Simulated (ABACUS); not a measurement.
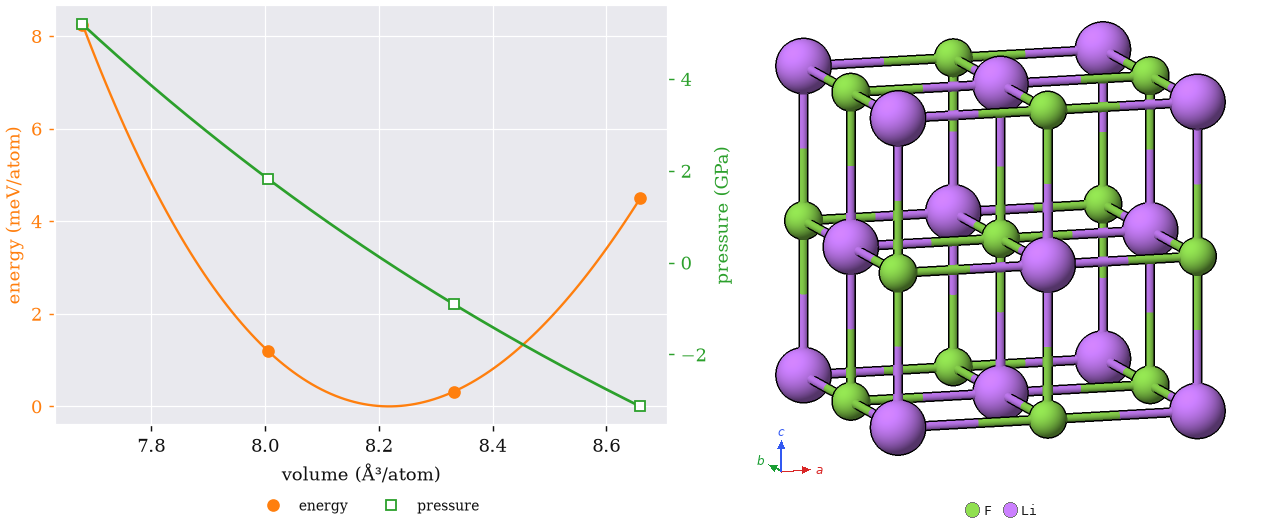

Plotted: energy and pressure against volume for LiF, space group Fm-3m (No. 225). The conventional cell is drawn beside the plot.

Cell as given: a = 2.848 Å, b = 2.848 Å, c = 2.848 Å, α = 60.00°, β = 60.00°, γ = 60.00°; 2 atoms.

Method: DFT in plane waves or numerical atomic orbitals with pseudopotentials, no spin polarisation; energies at scaled volumes of the given cell, shape and fractions fixed, counted from the fit's minimum, third-order Birch-Murnaghan fit (ABACUS 3.10.1). Level: AM05.

k mesh 9×9×9; occupations Fermi–Dirac; smearing width 0.05 eV; potentials PseudoDojo NC SR 0.5 PBE stringent; wave cutoff 1320 eV; density cutoff 5279 eV; program settings basis pw.

What equilibrium volume and bulk modulus follow from the curve?

A third-order Birch–Murnaghan fit gives V0 = 8.22 Å³/atom, B0 = 66.5 GPa and B′ = 4.2.

How does the pressure vary with volume?

It falls from 5.19 GPa at volume 7.6790 Å³/atom to −3.13 GPa at 8.6593 Å³/atom, and changes sign near 8.22 Å³/atom.

Cost: 5 timed runs behind this (AM05 equation of state; inputs of 2 atoms) took 1.6 to 6.6 s of wall time each (median 1.7 s), on 4 MPI ranks of AMD EPYC 9R45 (Zen 5). Launch command: `OMP_NUM_THREADS=1 mpirun -np 4 abacus > log`. The hosts were shared, so the times are rough.
